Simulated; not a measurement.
# Run report: SiNH₇O, geometry relaxation

System: SiNH₇O.
Method: RKS PBE0-D4/def2-SVP.

The input holds or restrains some coordinates. Figures and captions count atoms from 1; the log counts them from 0 in places.

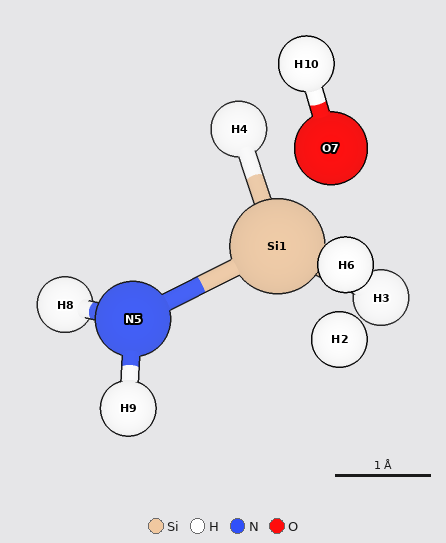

Figure 1. The starting structure (ball-and-stick view, seen at a tilt; atoms are numbered from 1 in the order of the input).

**Summary**

- outcome: converged under the restraints of the input
- total energy: −11515.0191 eV
- mean-field energy: −11514.8880 eV
- dispersion energy: −0.1311 eV
- SCF solution under orbital rotations: stable
- largest force (length of the vector) at the end, held atoms and coordinates included: 1.905 eV/Å
- dipole moment: 2.72 D
- hardware: 2 threads of Arm Neoverse V2, 23 GiB of memory available, shared host
- wall time: 14 s (CPU time 25 s)
- peak memory: 0.15 GiB

**The input**
```yaml
crystal:
  periodic: [false, false, false]
  atoms:
    - {symbol: Si, position_ang: [-0.636700, -0.072500, -0.110700]}
    - {symbol: H, position_ang: [0.804000, -1.164500, -0.617000]}
    - {symbol: H, position_ang: [-1.546100, -1.055200, -0.694900]}
    - {symbol: H, position_ang: [-1.402100, 1.183000, -0.088100]}
    - {symbol: N, position_ang: [-0.043800, -0.126300, 1.501600]}
    - {symbol: H, position_ang: [1.254900, -0.448900, -1.111300]}
    - {symbol: O, position_ang: [0.781000, 0.711900, -1.386400]}
    - {symbol: H, position_ang: [-0.612300, 0.274800, 2.227900]}
    - {symbol: H, position_ang: [0.431900, -0.942900, 1.843200]}
    - {symbol: H, position_ang: [0.969300, 1.640500, -1.564300]}
basis:
  gaussian: {orbitals: def2-SVP}
hamiltonian: {xc: pbe0, dispersion: d4}
relax: {f_tol: 0.08, max_steps: 120, escape_saddle: false, constraints: [{distance: [0, 6]}, {distance: [1, 5]}, {distance: [0, 1]}, {distance: [5, 6]}]}
```

Launch command:
```bash
dft run in.yaml --threads 2 --pin off --events-out ev --progress --plain --max-ram 4352MiB
```

**What the program printed**
```
Functional definition: PBE0
  name "PBE0"
  cite "Adamo & Barone, J. Chem. Phys. 110, 6158 (1999) doi:10.1063/1.478522"
  cite "Perdew, Burke & Ernzerhof, Phys. Rev. Lett. 77, 3865 (1996) doi:10.1103/PhysRevLett.77.3865"
  parent pbe
  parameter a = 0.25
  parameter kappa = 0.804
  parameter beta = 0.06672455060314922
  exchange = (1 - a)*pbe_x(kappa = kappa, mu = beta*pi^2/3) + a*exact_x
  correlation = pbe_c(beta = beta)
861 factors; integrals over basis functions are off by at most 4.1e-4 eV
mean field evaluation 1: about -11507.1854 eV, gradient 6.3e1 eV
mean field evaluation 2: about -11494.9231 eV, gradient 9.8e1 eV
mean field evaluation 4: about -11514.5069 eV, gradient 5.7e0 eV
mean field evaluation 8: about -11514.5789 eV, gradient 1.6e-2 eV
mean field -11514.57888403 eV, -423.1529691261 hartree, gradient 1.9e-5 eV, S^2 0.000000; 0 other end points of the search recorded, 0 dependent functions left out
the calculation of the forces begins
reference -11514.57891025 eV, -423.1529700899 hartree; 18, 18 occupied and 63, 63 virtual orbitals, 861 factors
relax step   1: F+E_penalty+E_count = -11514.71369545 eV  Δ(F+E_penalty+E_count) = +0.000e0 eV  max|allowed force component| = 9.621e-1 eV/Å  Δτ_max = 0.0000 Å  (23 SCF iters, accepted)
  distance Si 0 - O 6 held at 2.062175 Å   reaction = +2.6199e0 eV/Å
  distance H 1 - H 5 held at 0.979656 Å   reaction = +2.6618e-1 eV/Å
  distance Si 0 - H 1 held at 1.877344 Å   reaction = -1.1783e-1 eV/Å
  distance H 5 - O 6 held at 1.283635 Å   reaction = +5.3064e-2 eV/Å
these checks for a lower state are left out or cut short: starts, cluster_reference, orbital_swaps, neighbouring_geometries, increment
861 factors; integrals over basis functions are off by at most 4.3e-4 eV
mean field evaluation 16: about -11514.7249 eV, gradient 2.2e-1 eV
mean field -11514.73737424 eV, -423.1587935339 hartree, gradient 2.6e-5 eV, S^2 0.000000; 0 other end points of the search recorded, 0 dependent functions left out
[... from here on the field's lines of each further geometry are left out, up to the last ...]
relax step   2: F+E_penalty+E_count = -11514.86790202 eV  Δ(F+E_penalty+E_count) = -1.542e-1 eV  max|allowed force component| = 9.176e-1 eV/Å  Δτ_max = 0.2079 Å  (27 SCF iters, accepted)
relax step   3: F+E_penalty+E_count = -11514.91848890 eV  Δ(F+E_penalty+E_count) = -5.059e-2 eV  max|allowed force component| = 5.415e-1 eV/Å  Δτ_max = 0.0764 Å  (24 SCF iters, accepted)
relax step   4: F+E_penalty+E_count = -11514.95266878 eV  Δ(F+E_penalty+E_count) = -3.418e-2 eV  max|allowed force component| = 3.248e-1 eV/Å  Δτ_max = 0.0684 Å  (24 SCF iters, accepted)
relax step   5: F+E_penalty+E_count = -11515.00263125 eV  Δ(F+E_penalty+E_count) = -4.996e-2 eV  max|allowed force component| = 2.420e-1 eV/Å  Δτ_max = 0.1992 Å  (27 SCF iters, accepted)
relax step   6: F+E_penalty+E_count = -11515.01010087 eV  Δ(F+E_penalty+E_count) = -7.470e-3 eV  max|allowed force component| = 1.639e-1 eV/Å  Δτ_max = 0.2000 Å  (28 SCF iters, accepted)
relax step   7: F+E_penalty+E_count = -11515.01809628 eV  Δ(F+E_penalty+E_count) = -7.995e-3 eV  max|allowed force component| = 1.380e-1 eV/Å  Δτ_max = 0.0898 Å  (23 SCF iters, accepted)
relax step   8: F+E_penalty+E_count = -11515.01880895 eV  Δ(F+E_penalty+E_count) = -7.127e-4 eV  max|allowed force component| = 8.245e-2 eV/Å  Δτ_max = 0.0120 Å  (25 SCF iters, accepted)
the calculation of the forces begins
reference -11514.88800562 eV, -423.1643291351 hartree; 18, 18 occupied and 63, 63 virtual orbitals, 861 factors
relax step   9: F+E_penalty+E_count = -11515.01906826 eV  Δ(F+E_penalty+E_count) = -2.593e-4 eV  max|allowed force component| = 1.660e-2 eV/Å  Δτ_max = 0.0166 Å  (24 SCF iters, accepted)
  distance Si 0 - O 6 held at 2.062175 Å   reaction = +1.9505e0 eV/Å
  distance H 1 - H 5 held at 0.979656 Å   reaction = +8.9647e-2 eV/Å
  distance Si 0 - H 1 held at 1.877344 Å   reaction = -1.3852e-1 eV/Å
  distance H 5 - O 6 held at 1.283635 Å   reaction = -1.9772e-1 eV/Å
861 factors; integrals over basis functions are off by at most 4.3e-4 eV
mean field evaluation 64: about -11496.2152 eV, gradient 9.6e1 eV
```

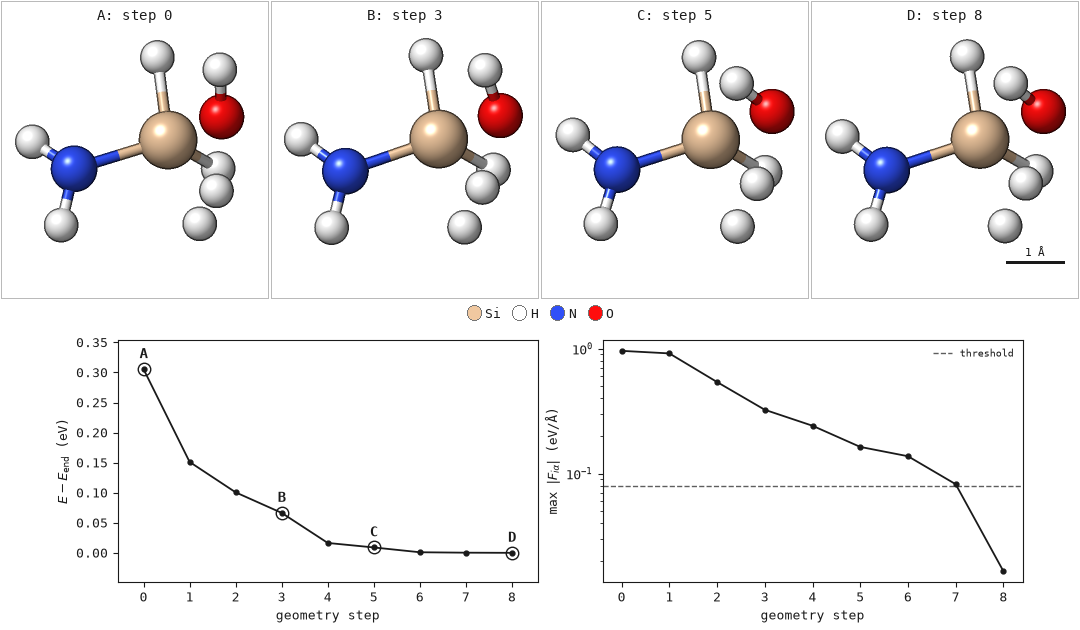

Figure 2. Frames of the restrained relaxation (ball-and-stick view, seen at a tilt) above the curves, on which the letters mark them (the first geometry is step 0 here and step 1 in the log).

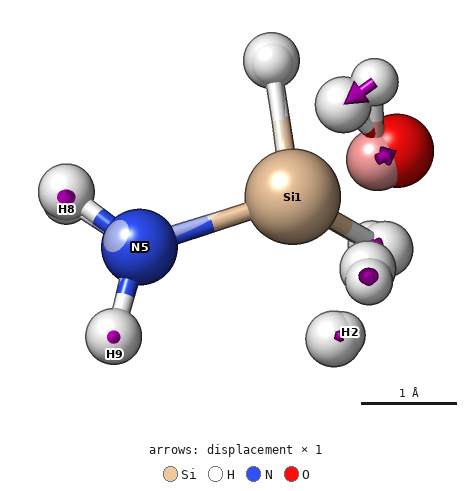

Figure 3. Start (faint) and end (solid) with the displacements as pink arrows, at true length (ball-and-stick view, seen at a tilt). The two geometries are laid on each other by the best rigid fit. The energy falls by 0.305 eV in 8 geometry steps. The largest force component left free by the constraints goes from 0.96 to 0.017 eV/Å. The atom that moves furthest after the best rigid fit is H10 (0.41 Å). By element the largest moves are H 0.41 Å, O 0.24 Å, N 0.07 Å, Si 0.04 Å. Among the contacts that change: Si1–H4 1.471 → 1.503 Å, Si1–H3 1.461 → 1.486 Å, Si1–N5 1.719 → 1.709 Å, N5–H8 1.006 → 1.013 Å. Among the angles that change: Si1–N5–H9 120.5° → 124.7°, H8–N5–H9 110.3° → 114.0°, Si1–N5–H8 118.0° → 120.5°. (Atoms are counted from 1 in the order of the input.)

```
mean field -11514.88798046 eV, -423.1643282106 hartree, gradient 4.8e-5 eV, S^2 0.000000; 1 other end points of the search recorded, 0 dependent functions left out
the calculation of the forces begins
reference -11514.88800562 eV, -423.1643291351 hartree; 18, 18 occupied and 63, 63 virtual orbitals, 861 factors
Total energy: -11515.01909342 eV, -423.1691465228 hartree
Atom 0 at    -0.623542    -0.062562    -0.151225 Å, force     1.097569     0.824112    -1.320439 eV/Å
Atom 1 at     0.835784    -1.180296    -0.532613 Å, force     0.128052    -0.022083    -0.081855 eV/Å
Atom 2 at    -1.440235    -1.091157    -0.845436 Å, force     0.002321     0.001076    -0.000254 eV/Å
Atom 3 at    -1.475307     1.173056    -0.075454 Å, force     0.008591     0.000154    -0.002063 eV/Å
Atom 4 at    -0.086229    -0.171688     1.467054 Å, force    -0.008519     0.004049    -0.008870 eV/Å
Atom 5 at     1.029224    -0.393182    -1.082848 Å, force     0.025999    -0.241739     0.136805 eV/Å
Atom 6 at     0.637744     0.723189    -1.581022 Å, force    -1.250978    -0.567696     1.273412 eV/Å
Atom 7 at    -0.495143     0.414742     2.184259 Å, force    -0.003130    -0.002538     0.003280 eV/Å
Atom 8 at     0.518084    -0.899723     1.825351 Å, force     0.005954     0.003736    -0.001903 eV/Å
Atom 9 at     1.099720     1.487521    -1.208065 Å, force    -0.005860     0.000930     0.001888 eV/Å
Dipole moment:     0.145753     0.130855     0.530744 e Å
```

**Trajectory as extended XYZ (Å, eV, eV/Å), 9 frames, from step=1 to step=9**
```
10
Properties=species:S:1:pos:R:3:forces:R:3 step=1 energy=-11514.71370
Si   -0.6367   -0.0725   -0.1107    2.6728   1.4064  -1.2001
H     0.8040   -1.1645   -0.6170    0.3660  -0.4741  -0.0491
H    -1.5461   -1.0552   -0.6949   -0.1723  -0.5003  -0.3014
H    -1.4021    1.1830   -0.0881   -0.3821   0.4615  -0.0438
N    -0.0438   -0.1263    1.5016   -0.1166  -0.2695  -0.2859
H     1.2549   -0.4489   -1.1113   -0.8278  -0.0138   0.5354
O     0.7810    0.7119   -1.3864   -1.6739  -0.8383   0.9885
H    -0.6123    0.2748    2.2279   -0.2329   0.3323   0.2439
H     0.4319   -0.9429    1.8432    0.2972  -0.3532   0.0947
H     0.9693    1.6405   -1.5643    0.0697   0.2488   0.0178
10
Properties=species:S:1:pos:R:3:forces:R:3 step=2 energy=-11514.86790
Si   -0.5920   -0.0431   -0.1163    1.4096   1.1582  -1.3841
H     0.7753   -1.2446   -0.5762    0.3333   0.6355  -0.2023
H    -1.4355   -1.0874   -0.7514   -0.1057  -0.0056  -0.0460
H    -1.4225    1.2023   -0.1026   -0.0617   0.0466   0.0916
N    -0.0351   -0.1486    1.5074   -0.1720  -0.1386  -0.1148
H     1.0747   -0.4197   -1.0118    0.2664  -0.7617   0.2502
O     0.7567    0.7376   -1.4668   -1.5481  -0.0860   1.0618
H    -0.5868    0.2899    2.2366    0.0339   0.1012  -0.0324
H     0.4492   -0.9696    1.8477    0.0834  -0.0320  -0.0004
H     1.0161    1.6830   -1.5667   -0.2389  -0.9176   0.3765
10
Properties=species:S:1:pos:R:3:forces:R:3 step=3 energy=-11514.91849
Si   -0.6008   -0.0400   -0.1291    1.5018   1.0158  -1.3614
H     0.8131   -1.2121   -0.5183    0.2963   0.3684  -0.3948
H    -1.4630   -1.0708   -0.7707    0.0351   0.0163  -0.0469
H    -1.4347    1.2087   -0.0883    0.0379   0.0136   0.0448
N    -0.0428   -0.1693    1.4907   -0.2744   0.0176   0.0568
H     1.1075   -0.4230   -1.0188    0.0911  -0.6618   0.4816
O     0.7513    0.7167   -1.4899   -1.7799  -0.2528   1.1202
H    -0.5492    0.3204    2.2242    0.1035  -0.0290  -0.1116
H     0.4343   -0.9952    1.8333    0.0403   0.0532  -0.0233
H     0.9844    1.6645   -1.5330   -0.0518  -0.5415   0.2346
10
Properties=species:S:1:pos:R:3:forces:R:3 step=4 energy=-11514.95267
Si   -0.5950   -0.0411   -0.1338    1.3290   0.8699  -1.4450
H     0.8270   -1.2044   -0.5198    0.3253   0.2064  -0.2860
H    -1.4565   -1.0606   -0.8008    0.0696   0.0610   0.0123
H    -1.4213    1.2172   -0.0676    0.0817  -0.0311  -0.0191
N    -0.0687   -0.1825    1.4926   -0.1777   0.0357   0.1093
H     1.1242   -0.4228   -1.0301   -0.0450  -0.5693   0.5069
O     0.7335    0.6933   -1.5297   -1.8097  -0.2337   1.2360
H    -0.5409    0.3492    2.2233    0.1636  -0.1378  -0.2089
H     0.4416   -0.9870    1.8421   -0.0289   0.1236  -0.0211
H     0.9564    1.6387   -1.4762    0.0922  -0.3248   0.1156
10
Properties=species:S:1:pos:R:3:forces:R:3 step=5 energy=-11515.00263
Si   -0.6240   -0.0655   -0.1406    1.3081   0.9715  -1.5986
H     0.8478   -1.1743   -0.4996    0.1655  -0.0718  -0.0815
H    -1.4611   -1.0641   -0.8520    0.0089  -0.0445   0.0365
H    -1.4148    1.2107   -0.0688   -0.0839  -0.0524   0.0019
N    -0.0911   -0.1869    1.4720    0.0617  -0.1192   0.1916
H     1.0848   -0.3907   -1.0376   -0.1726  -0.2358   0.1295
O     0.6476    0.6881   -1.5786   -1.3187  -0.6919   1.1914
H    -0.5160    0.3720    2.1997   -0.0346   0.0687   0.0479
H     0.5045   -0.9266    1.8236   -0.0270   0.0217  -0.0204
H     1.0225    1.5370   -1.3181    0.0925   0.1536   0.1017
10
Properties=species:S:1:pos:R:3:forces:R:3 step=6 energy=-11515.01010
Si   -0.6192   -0.0660   -0.1616    1.0813   0.6647  -1.2109
H     0.8179   -1.2027   -0.5704    0.1300   0.0125  -0.0932
H    -1.4499   -1.1058   -0.8202    0.0111  -0.0133  -0.0558
H    -1.4889    1.1479   -0.1007   -0.0189   0.1636   0.0202
N    -0.0821   -0.1631    1.4603   -0.0084   0.0288  -0.1639
H     1.0203   -0.4065   -1.1040    0.1323  -0.2440   0.2504
O     0.6634    0.7384   -1.5618   -1.3848  -0.4714   1.3070
H    -0.4710    0.4492    2.1659   -0.0143   0.0006   0.0236
H     0.5178   -0.8889    1.8273    0.0397  -0.0251   0.0194
H     1.0918    1.4973   -1.1348    0.0321  -0.1164  -0.0969
10
Properties=species:S:1:pos:R:3:forces:R:3 step=7 energy=-11515.01810
Si   -0.6252   -0.0632   -0.1520    1.1399   0.8128  -1.3496
H     0.8338   -1.1833   -0.5274    0.1355  -0.0090  -0.0811
H    -1.4491   -1.0895   -0.8414    0.0127   0.0028  -0.0106
H    -1.4649    1.1794   -0.0788   -0.0193   0.0080   0.0016
N    -0.0888   -0.1770    1.4647   -0.0074   0.0236   0.0647
H     1.0391   -0.3916   -1.0665   -0.0016  -0.2696   0.1075
O     0.6428    0.7165   -1.5791   -1.1744  -0.4243   1.3310
H    -0.4968    0.4072    2.1848    0.0065  -0.0096  -0.0100
H     0.5212   -0.9019    1.8200   -0.0057   0.0032  -0.0058
H     1.0880    1.5033   -1.2243   -0.0862  -0.1380  -0.0477
10
Properties=species:S:1:pos:R:3:forces:R:3 step=8 energy=-11515.01881
Si   -0.6227   -0.0632   -0.1514    1.1109   0.8212  -1.3412
H     0.8311   -1.1870   -0.5361    0.1342   0.0023  -0.0733
H    -1.4427   -1.0914   -0.8425   -0.0019   0.0065  -0.0029
H    -1.4665    1.1770   -0.0795   -0.0145   0.0065   0.0029
N    -0.0873   -0.1727    1.4670    0.0061  -0.0034   0.0123
H     1.0327   -0.3949   -1.0761    0.0360  -0.2548   0.1356
O     0.6441    0.7213   -1.5770   -1.3301  -0.6609   1.2259
H    -0.4987    0.4104    2.1857    0.0033  -0.0007  -0.0075
H     0.5217   -0.8975    1.8241   -0.0032   0.0009  -0.0017
H     1.0886    1.4980   -1.2144    0.0592   0.0824   0.0499
10
Properties=species:S:1:pos:R:3:forces:R:3 step=9 energy=-11515.01907
Si   -0.6235   -0.0626   -0.1512    1.0976   0.8241  -1.3204
H     0.8358   -1.1803   -0.5326    0.1281  -0.0221  -0.0819
H    -1.4402   -1.0912   -0.8454    0.0023   0.0011  -0.0003
H    -1.4753    1.1731   -0.0755    0.0086   0.0002  -0.0021
N    -0.0862   -0.1717    1.4671   -0.0085   0.0040  -0.0089
H     1.0292   -0.3932   -1.0828    0.0260  -0.2417   0.1368
O     0.6377    0.7232   -1.5810   -1.2510  -0.5677   1.2734
H    -0.4951    0.4147    2.1843   -0.0031  -0.0025   0.0033
H     0.5181   -0.8997    1.8254    0.0060   0.0037  -0.0019
H     1.0997    1.4875   -1.2081   -0.0059   0.0009   0.0019
```

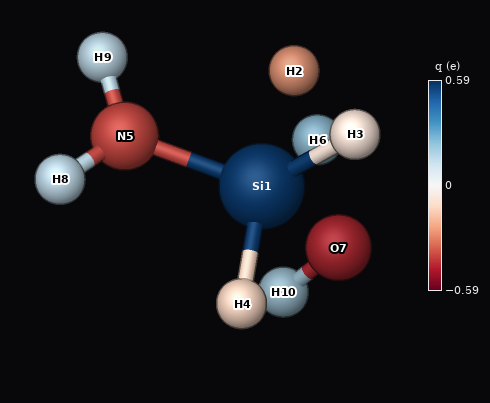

Figure 4. Mulliken charges, as the colour of each atom (ball-and-stick view, seen at a tilt; atoms are numbered from 1 in the order of the input). By element: Si +0.57, H −0.25 to +0.22, N −0.39 and O −0.44 e.
